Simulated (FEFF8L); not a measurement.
# EXAFS of NdZnSbO at the Nd L₃ edge

NdZnSbO in the tetragonal space group P4/nmm, a = 4.194 Å and c = 9.654 Å. The EXAFS of the Nd atoms was computed with FEFF from the structure: scattering paths within 4.9 Å, amplitude factor 1. Left: the oscillations, weighted by k². Right: the size of their Fourier transform over k from 3 to 10 1/Å. Ticks at the foot mark the neighbours' distances.

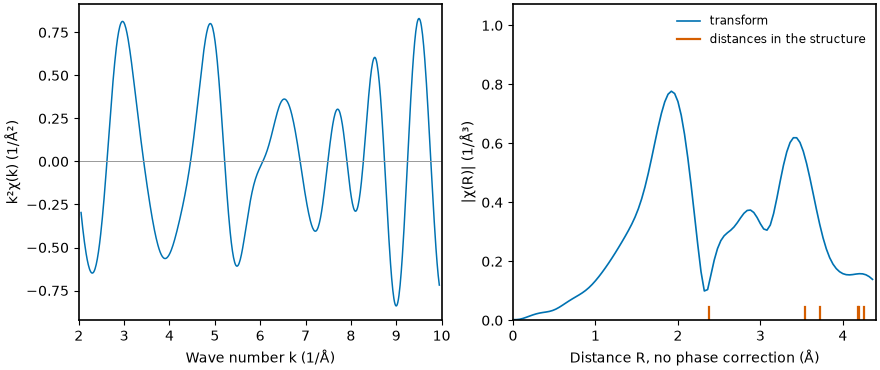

The transform's highest peak stands at 1.92 Å, 0.46 Å short of the nearest shell (four O at 2.38 Å): without a phase correction peaks appear at too small a distance. Farther out follow four Sb at 3.54 Å, four Nd at 3.72 Å and one Sb at 4.18 Å. The curves are for 10 K; the thermal damping follows a Debye model with 280 K, an assumed value. One Debye temperature serves for all pairs, so stiff bonds are damped too much and soft ones too little. The cell comes from a calculation, not from diffraction.

Wall times in the study that this comes from, which may hold more runs than are used here (FEFF8L, NdZnSbO, core hole full), all on 1 thread of Arm Neoverse N1, shared host:

| run | wall time |
| --- | --- |
| EXAFS paths | 40 s |
| EXAFS from stored paths | 0.16 s |

Each time is that of one step. Some steps read the files of earlier runs, which need not all be listed here.
